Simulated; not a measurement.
# Te4Pt3: Sn on a Pt site, part 3 of 4

What does Sn on a Pt site do to the electrons of Te4Pt3? The defect is relaxed in a supercell and its densities are compared with the perfect crystal's.

DFT PBE, scalar-relativistic, plane waves, PAW. Earlier steps stand in the parts before.

## (4) The neutral defect

input.yaml reads:

```yaml
crystal:
  lattice:
    - [0.0, -6.907419, 1.0e-06]
    - [-11.964, 0.0, 0.0]
    - [0.0, 2.302473, -11.796667]
  atoms:
    - { symbol: Te, position: [0.5557599074, 0.6667120856, 0.6583334002] }
    - { symbol: Te, position: [0.0606799097, 0.8349669306, 0.6656823128] }
    - { symbol: Te, position: [0.558437354, 0.3317445022, 0.6631339837] }
    - { symbol: Te, position: [0.0606154882, 0.4985779721, 0.6657218843] }
    - { symbol: Te, position: [0.5585499684, 0.0017429297, 0.6632497378] }
    - { symbol: Te, position: [0.0665687443, 0.1667806524, 0.669029011] }
    - { symbol: Te, position: [0.4450807609, 0.6667452032, 0.3419858004] }
    - { symbol: Te, position: [0.9402237693, 0.835021836, 0.3345776202] }
    - { symbol: Te, position: [0.4428238244, 0.3316725292, 0.3373802329] }
    - { symbol: Te, position: [0.9402616156, 0.4985292758, 0.3346209093] }
    - { symbol: Te, position: [0.4427818621, 0.0018015845, 0.3373818346] }
    - { symbol: Te, position: [0.9344786156, 0.1667443322, 0.3311629072] }
    - { symbol: Te, position: [0.6879783178, 0.6667122866, 0.1257010647], spin: 0.2 }
    - { symbol: Te, position: [0.2229059194, 0.8442697508, 0.12700579], spin: 0.2 }
    - { symbol: Te, position: [0.7078627504, 0.3330985468, 0.1166913855] }
    - { symbol: Te, position: [0.22285067, 0.4892201359, 0.126949496], spin: 0.2 }
    - { symbol: Te, position: [0.7078463945, 0.0002944508, 0.1167492236] }
    - { symbol: Te, position: [0.2077430136, 0.1666919391, 0.1173287617] }
    - { symbol: Te, position: [0.3114500649, 0.6667314505, 0.8742787283], spin: 0.2 }
    - { symbol: Te, position: [0.7767386246, 0.8446665751, 0.8731233368], spin: 0.2 }
    - { symbol: Te, position: [0.2922745272, 0.3328630766, 0.8837919973] }
    - { symbol: Te, position: [0.7769101277, 0.4888466413, 0.873141186], spin: 0.2 }
    - { symbol: Te, position: [0.2922050799, 0.0005453945, 0.8837739659] }
    - { symbol: Te, position: [0.7924770513, 0.1666924401, 0.8830275611] }
    - { symbol: Sn, position: [6.45422e-05, 0.6667289682, -0.0001049314], spin: 0.2 }
    - { symbol: Pt, position: [0.4999547847, 0.833732876, 5.1449e-05] }
    - { symbol: Pt, position: [2.88453e-05, 0.3324392869, 0.0002549056] }
    - { symbol: Pt, position: [0.499980163, 0.4997326433, 4.15748e-05] }
    - { symbol: Pt, position: [-1.14851e-05, 0.0009411941, 0.0002752782] }
    - { symbol: Pt, position: [0.5003250029, 0.1666887515, 0.0003258745] }
    - { symbol: Pt, position: [0.8588088424, 0.6667624483, 0.5623083623] }
    - { symbol: Pt, position: [0.3530643037, 0.8350327806, 0.559837374] }
    - { symbol: Pt, position: [0.8586417441, 0.3315309759, 0.5629051868] }
    - { symbol: Pt, position: [0.3529340754, 0.4984824806, 0.5598110296] }
    - { symbol: Pt, position: [0.8586151275, 0.0020371855, 0.5629364538] }
    - { symbol: Pt, position: [0.3534034755, 0.1667238529, 0.5597545164] }
    - { symbol: Pt, position: [0.1418855365, 0.6667794457, 0.4380120855] }
    - { symbol: Pt, position: [0.647859799, 0.8349800912, 0.4405641311] }
    - { symbol: Pt, position: [0.1422641098, 0.3314706191, 0.4373602659] }
    - { symbol: Pt, position: [0.6478162924, 0.4985321792, 0.4405641379] }
    - { symbol: Pt, position: [0.142273862, 0.0020355398, 0.4373800933] }
    - { symbol: Pt, position: [0.6478274825, 0.1667565291, 0.4405560814] }
magnetization:
  spin_polarized: true
basis:
  ecutwfc: 420
  fft_grid_basis: typed
kpoints:
  mp_grid: { grid: [2, 1, 1] }
hamiltonian:
  xc: pbe
  pseudopotentials: { kind: paw }
scf:
  occupations: { method: gaussian, width: 0.05 }
output:
  forces: true
  stress: false
  eigenvalues: true
  bader: true
  write_density: true
  volumetric_format: npy
  populations: true
```

On the command line:

```
$ dft run input.yaml --threads 8 --pin off --max-ram 16384MiB --backend cpu --events-out ev --progress --plain --runs-dir out
```

The program printed:

```text
Warning: RAYON_NUM_THREADS=8 ignored (pool sized by the plan → 8); use --threads N
Engine: dft, aarch64-unknown-linux-gnu
Pseudopotentials: kind: paw
Pseudopotential: Te, paw, valence charge 16, recommended cutoff 420 eV (normal), Te.paw
Pseudopotential: Sn, paw, valence charge 14, recommended cutoff 420 eV (normal), Sn.paw
Pseudopotential: Pt, paw, valence charge 18, recommended cutoff 420 eV (normal), Pt.paw
Functional definition: PBE
  parameter kappa = 0.804
  parameter beta = 0.06672455060314922
  exchange = pbe_x(kappa = kappa, mu = beta*pi^2/3)
  correlation = pbe_c(beta = beta)
Crystal: 42 atoms, lattice volume = 974.881 Å³
Basis set: ecut = 420 eV, 19017 PW (Γ), exchange–correlation on 96×160×162 points (8 copies of the dense FFT grid, shifted against one another)
Bands: 424, of which v1, the nominal top of the filled ones, is band 352 counted from 1 (351 counted from 0)
Symmetry: 1 space group operations
Space group: P1 (ITA 1), of the structure as read, at distance tolerance 9.9e-5 Å
Magnetic group: BNS 1.1 (UNI 1), of the structure as read, at distance tolerance 9.9e-5 Å
k-points: 2
Non-local potential: Te, projectors of the file, l = 0: 2, l = 1: 2, l = 2: 2, l = 3: 2
Non-local potential: Sn, projectors of the file, l = 0: 2, l = 1: 2, l = 2: 2, l = 3: 2
Non-local potential: Pt, projectors of the file, l = 0: 3, l = 1: 2, l = 2: 2, l = 3: 1
PAW form: soft (Blöchl's): semilocal exchange-correlation on the pseudo side does not see the compensation charge
PAW one-centre angular grid: Te, 590 points (default); XC on 64 Gauss nodes
PAW one-centre angular grid: Sn, 590 points (default); XC on 64 Gauss nodes
PAW one-centre angular grid: Pt, 590 points (default); XC on 64 Gauss nodes
Initial density: superposition of atomic densities (chi_scale 0.1, normalization cell)
Starting moments: Σ|m| = 1.4 μB on 7 of 42 sites
Initial wavefunctions: pseudopotential atomic-orbital guess
Functional: x = pbe(κ = 0.804, μ = 0.2195149727645171), c = pbe(β = 0.06672455060314922)
SCF iter   1: F=—  HF=-386451.853523 eV  |F-HF|=—  |Δ(HF+E_count)|=         —  Δρ=2.77e-2 (↑2.77e-2 ↓2.77e-2)  dr2=2.56e1  dr2_m=2.08e-2  M=0.015 μB ∫|m|=0.212 μB  β_m=0.30  ethr=3.10e-3  ⟨swp⟩=6.0  Hψ=6180  notcnv=0  defer=24
Mixer restart at iter 1: flushing history
preconditioner: auto → Resta (q_TF=auto, 2.584 Å⁻¹)  ε∞=6.8  [insulator: Δε(μ)=0.153 eV  Ē_g=8.784 eV  σ=0.050 eV  W_gap=0.97  n_scr=276 (ndim 8)  ℏωp=21.2 eV  f_vac=0.004  D(μ)=2.33/eV (n_scr^D=4)  ε∞_Penn≈6.8]
spin=Collinear: Resta preconditioning applied to the charge; magnetization (m = ρ↑ − ρ↓) channel mixes plain (no charge-response kernel on spin).
SCF iter   2: F=—  HF=-386448.189635 eV  |F-HF|=—  |Δ(HF+E_count)|=    3.66e0  Δρ=1.62e-2 (↑1.62e-2 ↓1.62e-2)  dr2=6.75e0  dr2_m=1.07e-2  M=0.009 μB ∫|m|=0.163 μB  β_m=0.44  ethr=3.10e-3  ⟨swp⟩=2.0  Hψ=1976  notcnv=0  defer=248
SCF iter   3: F=—  HF=-386447.187107 eV  |F-HF|=—  |Δ(HF+E_count)|=    1.00e0  Δρ=6.39e-3 (↑6.37e-3 ↓6.39e-3)  dr2=1.24e0  dr2_m=1.94e-3  M=0.005 μB ∫|m|=0.079 μB  β_m=0.68  ethr=9.59e-4  ⟨swp⟩=2.0  Hψ=2208  notcnv=0  defer=256
SCF iter   4: F=—  HF=-386447.097179 eV  |F-HF|=—  |Δ(HF+E_count)|=   8.99e-2  Δρ=1.77e-3 (↑1.77e-3 ↓1.77e-3)  dr2=3.38e-1  dr2_m=1.33e-5  M=0.000 μB ∫|m|=0.012 μB  β_m=0.60  ethr=1.76e-4  ⟨swp⟩=2.5  Hψ=2024  notcnv=0  defer=250
SCF iter   5: F=—  HF=-386447.071754 eV  |F-HF|=—  |Δ(HF+E_count)|=   2.54e-2  Δρ=5.99e-4 (↑5.95e-4 ↓5.99e-4)  dr2=1.52e-2  dr2_m=6.51e-6  M=-0.000 μB ∫|m|=0.006 μB  β_m=0.73  ethr=4.80e-5  ⟨swp⟩=2.0  Hψ=1910  notcnv=0  defer=250
SCF iter   6: F=—  HF=-386447.076610 eV  |F-HF|=—  |Δ(HF+E_count)|=   4.86e-3  Δρ=2.46e-4 (↑2.46e-4 ↓2.43e-4)  dr2=2.17e-3  dr2_m=1.64e-6  M=-0.000 μB ∫|m|=0.002 μB  β_m=0.87  ethr=2.16e-6  ⟨swp⟩=2.0  Hψ=2234  notcnv=0  defer=250
SCF iter   7: F=—  HF=-386447.078176 eV  |F-HF|=—  |Δ(HF+E_count)|=   1.57e-3  Δρ=1.25e-4 (↑1.25e-4 ↓1.25e-4)  dr2=1.69e-3  dr2_m=1.14e-8  M=0.000 μB ∫|m|=0.000 μB  β_m=0.77  ethr=3.08e-7  ⟨swp⟩=2.0  Hψ=2916  notcnv=0  defer=250
SCF iter   8: F=—  HF=-386447.078162 eV  |F-HF|=—  |Δ(HF+E_count)|=   1.40e-5  Δρ=4.17e-5 (↑4.17e-5 ↓4.17e-5)  dr2=2.67e-4  dr2_m=3.50e-8  M=0.000 μB ∫|m|=0.000 μB  β_m=0.77  ethr=2.40e-7  ⟨swp⟩=2.0  Hψ=2106  notcnv=0  defer=250
SCF iter   9: F=—  HF=-386447.078191 eV  |F-HF|=—  |Δ(HF+E_count)|=   2.96e-5  Δρ=1.67e-5 (↑1.67e-5 ↓1.67e-5)  dr2=1.76e-5  dr2_m=3.68e-9  M=0.000 μB ∫|m|=0.000 μB  β_m=0.79  ethr=3.79e-8  ⟨swp⟩=2.0  Hψ=2136  notcnv=0  defer=250
SCF iter  10: F=—  HF=-386447.078207 eV  |F-HF|=—  |Δ(HF+E_count)|=   1.63e-5  Δρ=8.87e-6 (↑8.86e-6 ↓8.87e-6)  dr2=5.51e-6  dr2_m=1.79e-10  M=-0.000 μB ∫|m|=0.000 μB  β_m=0.74  ethr=2.50e-9  ⟨swp⟩=2.0  Hψ=3004  notcnv=0  defer=250
SCF iter  11: F=—  HF=-386447.078208 eV  |F-HF|=—  |Δ(HF+E_count)|=   6.68e-7  Δρ=3.53e-6 (↑3.53e-6 ↓3.53e-6)  dr2=7.33e-7  dr2_m=4.73e-11  M=-0.000 μB ∫|m|=0.000 μB  β_m=0.76  ethr=7.82e-10  ⟨swp⟩=2.0  Hψ=3004  notcnv=0  defer=250
SCF iter  12: F=—  HF=-386447.078208 eV  |F-HF|=—  |Δ(HF+E_count)|=   3.02e-7  Δρ=1.43e-6 (↑1.43e-6 ↓1.43e-6)  dr2=1.29e-7  dr2_m=4.59e-12  M=-0.000 μB ∫|m|=0.000 μB  β_m=0.83  ethr=1.04e-10  ⟨swp⟩=2.0  Hψ=3004  notcnv=0  defer=250
SCF iter  13: F=-386447.078208 eV  HF=-386447.078208 eV  |F-HF|=2.27e-8  |Δ(HF+E_count)|=   6.00e-8  Δρ=7.87e-7 (↑7.87e-7 ↓7.86e-7)  dr2=4.82e-8  dr2_m=3.18e-13  M=-0.000 μB ∫|m|=0.000 μB  ethr=1.42e-11  ⟨swp⟩=11.2  Hψ=8674  notcnv=0
SCF 1 converged in 13 iterations: F = -386447.078208 eV  dr2 = 4.82e-8
WARN: the starting moments were not kept: the SCF closed with an absolute magnetisation of 3.3e-6 μB, where they sum to 1.4 μB in size (7 sites). That is at most 0.1 of that sum. Measured as dr2_m measures the in/out step, that magnetisation stands 7.8e-14 eV from none, at or under the dr2_threshold of 1.0e-7 eV: it is no larger than a step whose dr2_m would equal this threshold. The system may hold no moment; this SCF shows only that its start led to no more than that. To try another start: raise the starting moments (crystal.atoms[].spin, magnetization.per_species, magnetization.initial_magnetization, or on a non-collinear deck that types none of these the spinor_matrix: blocks that start its atoms; where the total moment is fixed, keep their sum and leave initial_magnetization as it is; typed ones take the place of any that the run laid by itself, positive ones on a crystal's lanthanoids without a Hubbard term where scf.initial_density.shell_occupations: [] is typed) or, if the notice of its spin-set hold's release reads "site moments contracting" or "site moments show no strong build", lengthen the hold (scf.mixing.spin_hold: { on: { confirm: 4 } }). Each may lead to a state that holds a moment. A second SCF, from the converged charge density, with the starting moments and any scf.initial_density.shell_occupations laid on it anew, would have followed, and was not run: the deck does not ask for one (magnetization.retry_lost_moments is false, the default). To let it run, set magnetization.retry_lost_moments: true and run the deck again, where that key's refused combinations let it; where memory then withholds it, that run's warning says so.
SCF converged after 13 iterations
Magnetization: -0.0000 μB (352.0000 up, 352.0000 down)
Absolute magnetization: 0.0000 μB (∫|ρ↑−ρ↓|, with the PAW one-centre terms)
Spin contamination: 0.0000 ħ² per cell (⟨S²⟩ above its minimum at these occupations)
Per-site moments (μB) at R_I (Å): [(1.649801363656245e-8, 1.0629013811147523), (1.2735525657058808e-8, 1.066270167865859), (-2.4361958199302088e-8, 1.0683916300264986), (2.044265494537214e-8, 1.0663158545260996), (-1.800230699883396e-8, 1.0682983307096008), (4.165120245192449e-9, 1.0635390383816044), (1.3685026043276253e-8, 1.0632794974850521), (1.239529001001795e-8, 1.0666698404380053), (-1.9224649797919667e-8, 1.0685304936574789), (1.7875996504871443e-8, 1.0667349411744473), (-1.473034375885966e-8, 1.068455263746561), (6.609406046533887e-9, 1.0634725468181674), (-7.926028092448031e-8, 1.107389835974765), (-5.053919143030411e-8, 1.1010934268931734), (4.2869787205214055e-8, 1.1001825964988694), (-5.1297520047439814e-8, 1.1011144813152738), (4.242320026497468e-8, 1.1002482666228373), (1.0643474444220572e-7, 1.10307513671632), (-7.994051455010332e-8, 1.1082715093900617), (-5.0925101909375806e-8, 1.1004714988130708), (4.6330370143139116e-8, 1.1004619038592551), (-5.3267050724999494e-8, 1.100706550441622), (4.5829850343401344e-8, 1.1005180560037073), (1.0593629578402773e-7, 1.103009562484975), (-1.9563488307084865e-9, 1.1776115233087), (1.1112107573858748e-9, 1.1004714988130708), (-3.581720555192517e-8, 1.1001825964988694), (-1.6200487910102415e-10, 1.100706550441622), (-2.8950477880768563e-8, 1.1002482666228373), (-2.1163957294747805e-8, 1.103009562484975), (2.2409683101666683e-8, 1.0629013811147523), (-5.0435378676759335e-9, 1.066270167865859), (-1.825734012425067e-8, 1.0683916300264986), (-4.596273674207398e-9, 1.0663158545260996), (-1.516615701195275e-8, 1.0682983307096008), (5.6077001860532775e-9, 1.0635390383816044), (2.1260554687487927e-8, 1.0632794974850521), (-9.885294796553989e-9, 1.0666698404380053), (-1.2881641694847276e-8, 1.0685304936574789), (-8.486928867261198e-9, 1.0667349411744473), (-1.4184316091093433e-8, 1.068455263746561), (9.03193025161344e-9, 1.0634725468181674)]
Free energy (F): -386447.078208 eV
Harris-Foulkes:  -386447.078208 eV  (|F-HF|=2.27e-8)
Internal energy: -386447.074863 eV  (E = F + TS)
E sigma→0 (E₀):  -386447.076536 eV
Entropy (-TS):   -0.003345 eV (-0.080 meV/atom)
Fermi energy:    14.466885 eV
--- Per-component energies (eV) ---
  E_band       = -9368.628105
  E_kinetic    = 15419.712944
  E_local      = -68469.097912  (includes V_loc(G=0)·N_el)
  E_nonlocal   = -4088.253564
  E_hartree    = 34976.882474
  E_xc         = -7842.696830
  E_vxc        = -7780.917497  (∫ρ·V_xc dr)
  E_paw        = -276765.234496  (= ΣΔE_a)
  E_vpaw       = -14403.799009  (= ΣTr[D̂ρ^β])
  E_aug_tail   = -0.001065  (compensation charges beyond the density's cutoff)
  E_ewald      = -79678.386413
  E_smearing   = -0.003345  (= −TS)
  E_closure    = -0.000000  (closes the sum)
  Σ components = -386447.078208   (vs F -386447.078208, Δ=0.00e0)
--- Forces (eV/Å), atoms counted from 1 ---
  atom   1  Te    -0.00230510     0.00001354    -0.00202857
  atom   2  Te    -0.00473605    -0.00006472     0.00739905
  atom   3  Te     0.00378869     0.00375883     0.00459333
  atom   4  Te     0.00612128    -0.00209998     0.00726441
  atom   5  Te    -0.00689751     0.00695402     0.00991459
  atom   6  Te     0.00055073    -0.00657298    -0.00036717
  atom   7  Te    -0.00101924    -0.00089922    -0.00746192
  atom   8  Te     0.00211091     0.00394055    -0.00967064
  atom   9  Te    -0.01015294     0.01147977     0.00982248
  atom  10  Te     0.00097790     0.00591663    -0.00854022
  atom  11  Te     0.00653844     0.00938556     0.00640507
  atom  12  Te    -0.00038673     0.00462491     0.00049842
  atom  13  Te    -0.00184474    -0.02313659     0.01178465
  atom  14  Te     0.00042581    -0.00058679     0.00158976
  atom  15  Te     0.00086549     0.00211920    -0.00009421
  atom  16  Te     0.00424381    -0.00326227    -0.00235871
  atom  17  Te    -0.00436802     0.00105582     0.00157317
  atom  18  Te    -0.00046638    -0.00048893    -0.00903758
  atom  19  Te    -0.00047590    -0.01457980    -0.00455337
  atom  20  Te     0.02474376    -0.01030388    -0.01287179
  atom  21  Te    -0.00813180    -0.00364985     0.00382934
  atom  22  Te    -0.01656345    -0.00328153    -0.01065346
  atom  23  Te     0.00609427    -0.00306125     0.00231901
  atom  24  Te    -0.00052757    -0.00172361    -0.00651458
  atom  25  Sn    -0.00332535     0.02693427    -0.00634991
  atom  26  Pt    -0.00501555     0.00819468    -0.00330291
  atom  27  Pt     0.00656851    -0.00291215     0.00810951
  atom  28  Pt     0.00944627     0.00675504    -0.00130455
  atom  29  Pt    -0.01376608    -0.00357197     0.00887403
  atom  30  Pt    -0.00088893     0.01170350     0.00678452
  atom  31  Pt    -0.00009433     0.01365138    -0.02959218
  atom  32  Pt    -0.00508966     0.01180239    -0.00594117
  atom  33  Pt     0.00100677     0.01409677    -0.02093942
  atom  34  Pt     0.00620526     0.00983360    -0.00643300
  atom  35  Pt     0.00343980     0.01107829    -0.01950711
  atom  36  Pt    -0.00035010     0.00769196    -0.00280399
  atom  37  Pt    -0.00019852    -0.02640749     0.02459524
  atom  38  Pt    -0.00243970    -0.01122381     0.01362378
  atom  39  Pt     0.00131547    -0.01764602     0.01639305
  atom  40  Pt     0.00303571    -0.01172019     0.01405038
  atom  41  Pt     0.00063241    -0.01486180     0.01533599
  atom  42  Pt     0.00093235    -0.00893631    -0.00443338
  max |Σ_I F_I| component: 4.30e-7 eV/Å
--- Band table (eV) ---
[... 4 lines left out ...]
--- Löwdin populations: 42 sites ---
  site symbol       q [e]    m [muB]
     0     Te     15.8911     0.0000
     1     Te     15.9396     0.0000
     2     Te     15.9012    -0.0000
     3     Te     15.9393     0.0000
     4     Te     15.9008    -0.0000
     5     Te     15.9363     0.0000
     6     Te     15.8897     0.0000
     7     Te     15.9395     0.0000
     8     Te     15.9021    -0.0000
     9     Te     15.9392     0.0000
    10     Te     15.9020    -0.0000
    11     Te     15.9356     0.0000
    12     Te     15.9710    -0.0000
    13     Te     16.0070    -0.0000
    14     Te     15.9494     0.0000
    15     Te     16.0071    -0.0000
    16     Te     15.9493     0.0000
    17     Te     15.9373     0.0000
    18     Te     15.9696    -0.0000
    19     Te     16.0058    -0.0000
    20     Te     15.9504     0.0000
    21     Te     16.0061    -0.0000
    22     Te     15.9503     0.0000
    23     Te     15.9378     0.0000
    24     Sn     13.8247    -0.0000
    25     Pt     17.7597     0.0000
    26     Pt     17.7624    -0.0000
    27     Pt     17.7598     0.0000
    28     Pt     17.7624    -0.0000
    29     Pt     17.7761    -0.0000
    30     Pt     17.8862     0.0000
    31     Pt     17.8774    -0.0000
    32     Pt     17.9001    -0.0000
    33     Pt     17.8773    -0.0000
    34     Pt     17.9001    -0.0000
    35     Pt     17.8913     0.0000
    36     Pt     17.8861     0.0000
    37     Pt     17.8771    -0.0000
    38     Pt     17.9002    -0.0000
    39     Pt     17.8770    -0.0000
    40     Pt     17.9002    -0.0000
    41     Pt     17.8906     0.0000
  spilling = 0.005730 (of n_electrons = 704.000000)
--- Bader charges: 42 sites ---
  site symbol  charge [e]  shift [e]    m [muB]
     0     Te      0.3994     0.0015     0.0000
     1     Te      0.3548     0.0013     0.0000
     2     Te      0.3819     0.0013     0.0000
     3     Te      0.3550     0.0013     0.0000
     4     Te      0.3819     0.0013     0.0000
     5     Te      0.3501     0.0013     0.0000
     6     Te      0.4005     0.0015     0.0000
     7     Te      0.3547     0.0013     0.0000
     8     Te      0.3820     0.0013     0.0000
     9     Te      0.3551     0.0013     0.0000
    10     Te      0.3821     0.0013     0.0000
    11     Te      0.3504     0.0013     0.0000
    12     Te      0.0436     0.0004     0.0000
    13     Te      0.0227     0.0003     0.0000
    14     Te      0.2717     0.0004     0.0000
    15     Te      0.0225     0.0003     0.0000
    16     Te      0.2717     0.0004     0.0000
    17     Te      0.2828     0.0004     0.0000
    18     Te      0.0432     0.0004     0.0000
    19     Te      0.0244     0.0003     0.0000
    20     Te      0.2709     0.0004     0.0000
    21     Te      0.0239     0.0003     0.0000
    22     Te      0.2710     0.0004     0.0000
    23     Te      0.2825     0.0004     0.0000
    24     Sn      0.7211     0.0004     0.0000
    25     Pt     -0.4770     0.0008     0.0000
    26     Pt     -0.4699     0.0008     0.0000
    27     Pt     -0.4769     0.0008     0.0000
    28     Pt     -0.4699     0.0008     0.0000
    29     Pt     -0.4946     0.0009     0.0000
    30     Pt     -0.3830     0.0014     0.0000
    31     Pt     -0.3792     0.0014     0.0000
    32     Pt     -0.3848     0.0013     0.0000
    33     Pt     -0.3792     0.0014     0.0000
    34     Pt     -0.3848     0.0013     0.0000
    35     Pt     -0.3946     0.0014     0.0000
    36     Pt     -0.3827     0.0013     0.0000
    37     Pt     -0.3793     0.0014     0.0000
    38     Pt     -0.3847     0.0013     0.0000
    39     Pt     -0.3793     0.0014     0.0000
    40     Pt     -0.3848     0.0013     0.0000
    41     Pt     -0.3953     0.0015     0.0000
  estimated error of the sums over rays = 4.1e-4 e
```

Wall time 88 s (8 threads of Arm Neoverse V2, shared host); peak memory 5.8 GiB.

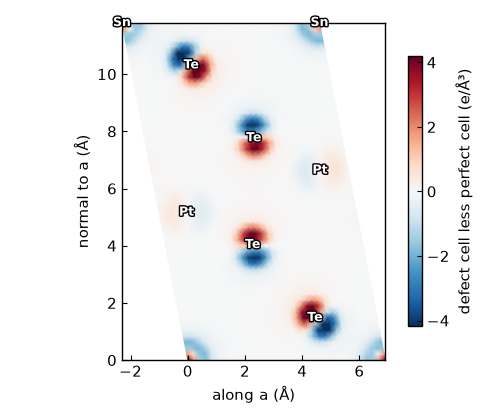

Density of the defect cell less that of the perfect one in a lattice plane of the grid's cell (edges 6.91 and 12.02 Å, at 0.667 of the third edge), which holds Te and Sn and Pt; moved atoms show as pairs of gain and loss.

(Continued in part 4 of 4.)
